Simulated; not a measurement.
Geometry relaxation of Li (part 1 of 2)

System: Li (3 atoms in the cell).
Method: DFT, PBE, plane waves, PAW, no spin polarisation.

The structure was made by a generator, so it may or may not be a known phase. Figures and captions count atoms from 1; the log counts them from 0 in places.

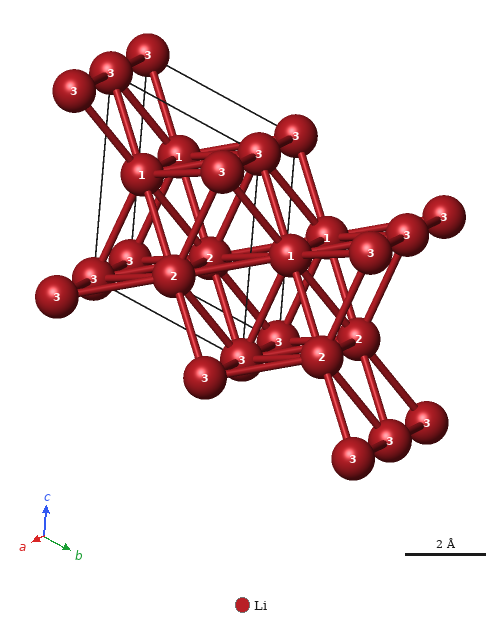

Fig. 1: The structure as given in the input (ball-and-stick view of the reduced cell, repeated 2 × 2 × 1, seen slightly off an axis; atoms are numbered from 1 in the order of the input). Near neighbours in the crystal (not all of them lie inside the picture): Li has 12 Li at 3.04 to 3.08 Å.

**Input**
```yaml
crystal:
  lattice:
    - [4.7309523227, -2.1821926342, 0.7026718772]
    - [4.7309523227, 2.1821926342, 0.7026718772]
    - [0.4788609949, 0.0, 3.0056437056]
  atoms:
    - { symbol: Li, position: [0.3334646577, 0.3334646577, 0.666672093] }
    - { symbol: Li, position: [0.6665353423, 0.6665353423, 0.333327907] }
    - { symbol: Li, position: [0.0, 0.0, 0.0] }
basis:
  ecutwfc: 420
kpoints:
  mp_grid: { grid: [12, 12, 16] }
hamiltonian:
  xc: pbe
scf:
  occupations: { method: methfessel_paxton, width: 0.2 }
output:
  forces: true
  eigenvalues: true
  stress: true
relax:
  adjacent_minimum: "off"
  f_tol: 0.001
  max_steps: 60
  cell: { stress_tol: 0.01 }
```

Hardware: 1 thread of Arm Neoverse V2, 24 GiB of memory available, shared host.

Command:
```bash
dft run input.yaml --threads 1 --pin off --max-ram 2560MiB --backend cpu --events-out ev --progress --plain --runs-dir out
```

**Log**
```
The last accepted step is kept in [file] (removed where the run ends without a failure and the disk answers)
Engine: dft, aarch64-unknown-linux-gnu
Pseudopotentials: kind: paw
Pseudopotential: Li, paw, valence charge 3, recommended cutoff 420 eV (normal), Li.paw
Functional definition: PBE
  parameter kappa = 0.804
  parameter beta = 0.06672455060314922
  exchange = pbe_x(kappa = kappa, mu = beta*pi^2/3)
  correlation = pbe_c(beta = beta)
Crystal: 3 atoms, lattice volume = 60.591 Å³
Basis set: ecut = 420 eV, 1191 PW (Γ), exchange–correlation on 72×72×48 points (8 copies of the dense FFT grid, shifted against one another)
Bands: 9, of which v1, the nominal top of the filled ones, is band 5 counted from 1 (4 counted from 0)
Symmetry: 4 space group operations
Space group: C2/m (ITA 12), of the structure as read, at distance tolerance 3.9e-5 Å
k-points: 632 of 2304
Non-local potential: Li, projectors of the file, l = 0: 3, l = 1: 2, l = 2: 1
PAW form: soft (Blöchl's): semilocal exchange-correlation on the pseudo side does not see the compensation charge
PAW one-centre angular grid: Li, 110 points (default); XC on 64 Gauss nodes
Initial density: superposition of atomic densities (neutral atoms: chi_scale 0, normalization atom), corrected by the library's trained network
Initial wavefunctions: pseudopotential atomic-orbital guess
Functional: x = pbe(κ = 0.804, μ = 0.2195149727645171), c = pbe(β = 0.06672455060314922)
SCF iter   1: F=—  HF=-614.065215 eV  |F-HF|=—  |Δ(HF+E_count)|=         —  Δρ=2.19e-4  dr2=3.02e-5  ethr=1.77e-3  ⟨swp⟩=4.0  Hψ=32473  notcnv=0
preconditioner: auto → none  [metal: Δε(μ)=0.005 eV  Ē_g=5.219 eV  σ=0.200 eV  W_gap=0.02  n_scr=6 (ndim 8)  ℏωp=8.3 eV  f_vac=0.000  D(μ)=1.50/eV (n_scr^D=6)  sad-step TF]
SCF iter   2: F=—  HF=-614.065070 eV  |F-HF|=—  |Δ(HF+E_count)|=   1.44e-4  S|Δr|=    0.00e0  Δρ=1.43e-4  dr2=1.42e-5  ethr=3.36e-7  ⟨swp⟩=2.1  Hψ=12694  notcnv=0
SCF iter   3: F=—  HF=-614.065078 eV  |F-HF|=—  |Δ(HF+E_count)|=   7.45e-6  S|Δr|=    0.00e0  Δρ=1.84e-5  dr2=2.29e-7  ethr=1.58e-7  ⟨swp⟩=1.5  Hψ=6230  notcnv=0
SCF iter   4: F=-614.065078 eV  HF=-614.065078 eV  |F-HF|=2.93e-9  |Δ(HF+E_count)|=   1.20e-8  S|Δr|=    0.00e0  Δρ=3.43e-6  dr2=2.24e-9  ethr=1.11e-9  ⟨swp⟩=4.1  Hψ=21093  notcnv=0
SCF 1 converged in 4 iterations: F = -614.065078 eV  dr2 = 2.24e-9
  greatest PAW one-centre occupation: 1.000 electrons in one spin orbital (limit 2), on the Li atom at site 2 (counted from 0), in its partial waves of l = 0
relax step   1: F+E_penalty+E_count = -614.06507773 eV  Δ(F+E_penalty+E_count) = +0.000e0 eV  max|allowed force component| = 2.457e-3 eV/Å  Δτ_max = 0.0000 Å  P = +0.004 GPa  Ω = 60.591 Å³  (4 SCF iters, dr2 threshold 1.00e-7 eV, accepted)
Crystal: 3 atoms, lattice volume = 60.601 Å³
Initial density: handed on by an earlier stage of this run
Initial wavefunctions: those handed on with the density
iter 1 solved again at ethr=5.62e-8 eV; its pass at ethr=3.10e-3 eV (dr2=5.06e-6 eV) is discarded
SCF iter   1: F=—  HF=-614.065100 eV  |F-HF|=—  |Δ(HF+E_count)|=         —  Δρ=4.48e-5  dr2=5.22e-6  ethr=5.62e-8  ⟨swp⟩=3.0  Hψ=43090  notcnv=0
preconditioner: auto → none  [metal: Δε(μ)=0.007 eV  Ē_g=5.219 eV  σ=0.200 eV  W_gap=0.03  n_scr=6 (ndim 8)  ℏωp=8.3 eV  f_vac=0.000  D(μ)=1.50/eV (n_scr^D=6)]
SCF iter   2: F=—  HF=-614.065091 eV  |F-HF|=—  |Δ(HF+E_count)|=   9.74e-6  S|Δr|=    0.00e0  Δρ=8.26e-6  dr2=4.07e-8  ethr=5.62e-8  ⟨swp⟩=1.6  Hψ=6184  notcnv=0
SCF iter   3: F=—  HF=-614.065089 eV  |F-HF|=—  |Δ(HF+E_count)|=   1.59e-6  S|Δr|=    0.00e0  Δρ=3.13e-6  dr2=4.75e-9  ethr=2.44e-11  ⟨swp⟩=4.0  Hψ=15486  notcnv=0
SCF iter   4: F=-614.065089 eV  HF=-614.065089 eV  |F-HF|=1.88e-11  |Δ(HF+E_count)|=  1.80e-10  S|Δr|=    0.00e0  Δρ=5.51e-7  dr2=1.40e-10  ethr=2.44e-11  ⟨swp⟩=3.2  Hψ=14248  notcnv=0
SCF 2 converged in 4 iterations: F = -614.065089 eV  dr2 = 1.40e-10
  greatest PAW one-centre occupation: 1.000 electrons in one spin orbital (limit 2), on the Li atom at site 1 (counted from 0), in its partial waves of l = 0
relax step   2: F+E_penalty+E_count = -614.06508891 eV  Δ(F+E_penalty+E_count) = -1.117e-5 eV  max|allowed force component| = 7.694e-4 eV/Å  Δτ_max = 0.0016 Å  P = +0.001 GPa  Ω = 60.601 Å³  energy of the carried Pulay correction = -6.198e-8 eV  (4 SCF iters, dr2 threshold 2.20e-9 eV, accepted)
Crystal: 3 atoms, lattice volume = 60.596 Å³
Basis set: ecut = 420 eV, 1195 PW (Γ), exchange–correlation on 72×72×48 points (8 copies of the dense FFT grid, shifted against one another)
iter 1 solved again at ethr=4.93e-9 eV; its pass at ethr=3.10e-3 eV (dr2=4.43e-7 eV) is discarded
SCF iter   1: F=—  HF=-614.065130 eV  |F-HF|=—  |Δ(HF+E_count)|=         —  Δρ=1.53e-5  dr2=2.92e-7  ethr=4.93e-9  ⟨swp⟩=2.0  Hψ=43132  notcnv=0
preconditioner: auto → none  [metal: Δε(μ)=0.005 eV  Ē_g=5.219 eV  σ=0.200 eV  W_gap=0.02  n_scr=6 (ndim 8)  ℏωp=8.3 eV  f_vac=0.000  D(μ)=1.50/eV (n_scr^D=6)]
SCF iter   2: F=—  HF=-614.065121 eV  |F-HF|=—  |Δ(HF+E_count)|=   9.51e-6  S|Δr|=    0.00e0  Δρ=7.06e-6  dr2=3.14e-8  ethr=3.25e-9  ⟨swp⟩=2.0  Hψ=6598  notcnv=0
SCF iter   3: F=—  HF=-614.065121 eV  |F-HF|=—  |Δ(HF+E_count)|=   2.46e-8  S|Δr|=    0.00e0  Δρ=2.71e-6  dr2=4.72e-9  ethr=3.49e-10  ⟨swp⟩=1.6  Hψ=6352  notcnv=0
SCF iter   4: F=-614.065121 eV  HF=-614.065121 eV  |F-HF|=1.71e-12  |Δ(HF+E_count)|=   4.33e-9  S|Δr|=    0.00e0  Δρ=5.27e-8  dr2=3.83e-12  ethr=1.69e-11  ⟨swp⟩=3.9  Hψ=15051  notcnv=0
SCF 3 converged in 4 iterations: F = -614.065121 eV  dr2 = 3.83e-12
relax step   3: F+E_penalty+E_count = -614.06512056 eV  Δ(F+E_penalty+E_count) = -3.166e-5 eV  max|allowed force component| = 1.737e-4 eV/Å  Δτ_max = 0.0003 Å  P = +0.003 GPa  Ω = 60.596 Å³  energy of the carried Pulay correction = -3.095e-8 eV  (4 SCF iters, dr2 threshold 1.52e-9 eV, accepted)
Crystal: 3 atoms, lattice volume = 60.592 Å³
Basis set: ecut = 420 eV, 1201 PW (Γ), exchange–correlation on 72×72×48 points (8 copies of the dense FFT grid, shifted against one another)
iter 1 solved again at ethr=2.76e-8 eV; its pass at ethr=3.10e-3 eV (dr2=2.48e-6 eV) is discarded
SCF iter   1: F=—  HF=-614.065173 eV  |F-HF|=—  |Δ(HF+E_count)|=         —  Δρ=3.95e-5  dr2=1.05e-6  ethr=2.76e-8  ⟨swp⟩=2.0  Hψ=43419  notcnv=0
preconditioner: auto → none  [metal: Δε(μ)=0.008 eV  Ē_g=5.220 eV  σ=0.200 eV  W_gap=0.03  n_scr=6 (ndim 8)  ℏωp=8.3 eV  f_vac=0.000  D(μ)=1.51/eV (n_scr^D=6)]
SCF iter   2: F=—  HF=-614.065164 eV  |F-HF|=—  |Δ(HF+E_count)|=   8.17e-6  S|Δr|=    0.00e0  Δρ=2.10e-5  dr2=2.74e-7  ethr=1.17e-8  ⟨swp⟩=1.4  Hψ=6323  notcnv=0
SCF iter   3: F=—  HF=-614.065165 eV  |F-HF|=—  |Δ(HF+E_count)|=   2.72e-7  S|Δr|=    0.00e0  Δρ=2.90e-6  dr2=1.73e-8  ethr=3.05e-9  ⟨swp⟩=2.0  Hψ=6664  notcnv=0
SCF iter   4: F=-614.065165 eV  HF=-614.065165 eV  |F-HF|=1.46e-11  |Δ(HF+E_count)|=   3.28e-9  S|Δr|=    0.00e0  Δρ=1.74e-7  dr2=6.18e-12  ethr=1.09e-11  ⟨swp⟩=2.7  Hψ=18569  notcnv=0
SCF 4 converged in 4 iterations: F = -614.065165 eV  dr2 = 6.18e-12
relax step   4: F+E_penalty+E_count = -614.06516462 eV  Δ(F+E_penalty+E_count) = -4.406e-5 eV  max|allowed force component| = 3.040e-4 eV/Å  Δτ_max = 0.0002 Å  P = +0.004 GPa  Ω = 60.592 Å³  energy of the carried Pulay correction = -5.168e-9 eV  (4 SCF iters, dr2 threshold 9.77e-10 eV, accepted)
Crystal: 3 atoms, lattice volume = 60.600 Å³
iter 1 solved again at ethr=9.72e-10 eV; its pass at ethr=3.10e-3 eV (dr2=8.75e-8 eV) is discarded
SCF iter   1: F=—  HF=-614.065177 eV  |F-HF|=—  |Δ(HF+E_count)|=         —  Δρ=8.03e-6  dr2=4.84e-8  ethr=9.72e-10  ⟨swp⟩=2.0  Hψ=43236  notcnv=0
preconditioner: auto → none  [metal: Δε(μ)=0.006 eV  Ē_g=5.219 eV  σ=0.200 eV  W_gap=0.03  n_scr=6 (ndim 8)  ℏωp=8.3 eV  f_vac=0.000  D(μ)=1.51/eV (n_scr^D=6)]
SCF iter   2: F=—  HF=-614.065168 eV  |F-HF|=—  |Δ(HF+E_count)|=   9.06e-6  S|Δr|=    0.00e0  Δρ=4.09e-6  dr2=1.16e-8  ethr=5.38e-10  ⟨swp⟩=3.0  Hψ=8976  notcnv=0
SCF iter   3: F=-614.065168 eV  HF=-614.065168 eV  |F-HF|=1.60e-10  |Δ(HF+E_count)|=   8.30e-9  S|Δr|=    0.00e0  Δρ=5.86e-7  dr2=5.58e-10  ethr=8.78e-12  ⟨swp⟩=2.1  Hψ=17911  notcnv=0
SCF 5 converged in 3 iterations: F = -614.065168 eV  dr2 = 5.58e-10
relax step   5: F+E_penalty+E_count = -614.06516778 eV  Δ(F+E_penalty+E_count) = -3.155e-6 eV  max|allowed force component| = 2.197e-4 eV/Å  Δτ_max = 0.0001 Å  P = +0.002 GPa  Ω = 60.600 Å³  energy of the carried Pulay correction = -5.905e-8 eV  (3 SCF iters, dr2 threshold 7.90e-10 eV, accepted)
Crystal: 3 atoms, lattice volume = 60.608 Å³
Basis set: ecut = 420 eV, 1205 PW (Γ), exchange–correlation on 72×72×48 points (8 copies of the dense FFT grid, shifted against one another)
iter 1 solved again at ethr=9.15e-10 eV; its pass at ethr=3.10e-3 eV (dr2=8.23e-8 eV) is discarded
SCF iter   1: F=—  HF=-614.065178 eV  |F-HF|=—  |Δ(HF+E_count)|=         —  Δρ=7.58e-6  dr2=6.74e-8  ethr=9.15e-10  ⟨swp⟩=2.0  Hψ=43207  notcnv=0
preconditioner: auto → none  [metal: Δε(μ)=0.001 eV  Ē_g=5.219 eV  σ=0.200 eV  W_gap=0.00  n_scr=6 (ndim 8)  ℏωp=8.3 eV  f_vac=0.000  D(μ)=1.51/eV (n_scr^D=6)]
SCF iter   2: F=—  HF=-614.065169 eV  |F-HF|=—  |Δ(HF+E_count)|=   9.18e-6  S|Δr|=    0.00e0  Δρ=3.40e-6  dr2=8.87e-9  ethr=7.49e-10  ⟨swp⟩=2.8  Hψ=8668  notcnv=0
SCF iter   3: F=—  HF=-614.065169 eV  |F-HF|=—  |Δ(HF+E_count)|=   3.89e-9  S|Δr|=    0.00e0  Δρ=1.11e-6  dr2=1.01e-9  ethr=9.85e-11  ⟨swp⟩=1.0  Hψ=5688  notcnv=0
SCF iter   4: F=-614.065169 eV  HF=-614.065169 eV  |F-HF|=6.82e-13  |Δ(HF+E_count)|=  4.63e-10  S|Δr|=    0.00e0  Δρ=4.05e-8  dr2=9.32e-13  ethr=3.06e-12  ⟨swp⟩=3.8  Hψ=15056  notcnv=0
SCF 6 converged in 4 iterations: F = -614.065169 eV  dr2 = 9.32e-13
relax step   6: F+E_penalty+E_count = -614.06516891 eV  Δ(F+E_penalty+E_count) = -1.130e-6 eV  max|allowed force component| = 6.503e-5 eV/Å  Δτ_max = 0.0001 Å  P = +0.000 GPa  Ω = 60.608 Å³  energy of the carried Pulay correction = -1.123e-7 eV  (4 SCF iters, dr2 threshold 2.75e-10 eV, accepted)
Initial wavefunctions: pseudopotential atomic-orbital guess (no wavefunctions were taken with the density)
iter 1 solved again at ethr=3.14e-10 eV; its pass at ethr=3.10e-3 eV (dr2=2.82e-8 eV) is discarded
SCF iter   1: F=—  HF=-614.065175 eV  |F-HF|=—  |Δ(HF+E_count)|=         —  Δρ=3.23e-5  dr2=1.34e-8  ethr=3.14e-10  ⟨swp⟩=3.1  Hψ=51639  notcnv=0
SCF iter   2: F=—  HF=-614.065168 eV  |F-HF|=—  |Δ(HF+E_count)|=   7.10e-6  S|Δr|=    0.00e0  Δρ=1.62e-5  dr2=3.35e-9  ethr=1.49e-10  ⟨swp⟩=2.0  Hψ=8774  notcnv=0
SCF iter   3: F=—  HF=-614.065169 eV  |F-HF|=—  |Δ(HF+E_count)|=   6.77e-7  S|Δr|=    0.00e0  Δρ=3.04e-7  dr2=1.59e-11  ethr=3.72e-11  ⟨swp⟩=2.0  Hψ=8584  notcnv=0
SCF iter   4: F=—  HF=-614.065169 eV  |F-HF|=—  |Δ(HF+E_count)|=  1.77e-10  S|Δr|=    0.00e0  Δρ=9.40e-8  dr2=3.05e-12  ethr=1.00e-12  ⟨swp⟩=4.0  Hψ=17235  notcnv=0
SCF iter   5: F=-614.065169 eV  HF=-614.065169 eV  |F-HF|=1.14e-13  |Δ(HF+E_count)|=  8.98e-12  S|Δr|=    0.00e0  Δρ=3.33e-9  dr2=5.70e-15  ethr=1.00e-12  ⟨swp⟩=4.0  Hψ=17052  notcnv=0
SCF 7 converged in 5 iterations: F = -614.065169 eV  dr2 = 5.70e-15
relax step   7: F+E_penalty+E_count = -614.06516865 eV  Δ(F+E_penalty+E_count) = +2.593e-7 eV  max|allowed force component| = 6.501e-5 eV/Å  Δτ_max = 0.0000 Å  P = +0.000 GPa  Ω = 60.608 Å³  stress off target by 1.34e-3 GPa  SCF on the basis re-selected at this cell (its energy is not comparable with the rows above)  (5 SCF iters)
```

The run behind this (3 atoms in its input) took 1.7 min (wall time) on one thread of Arm Neoverse V2. The machine was shared with other jobs. The program was a development build.
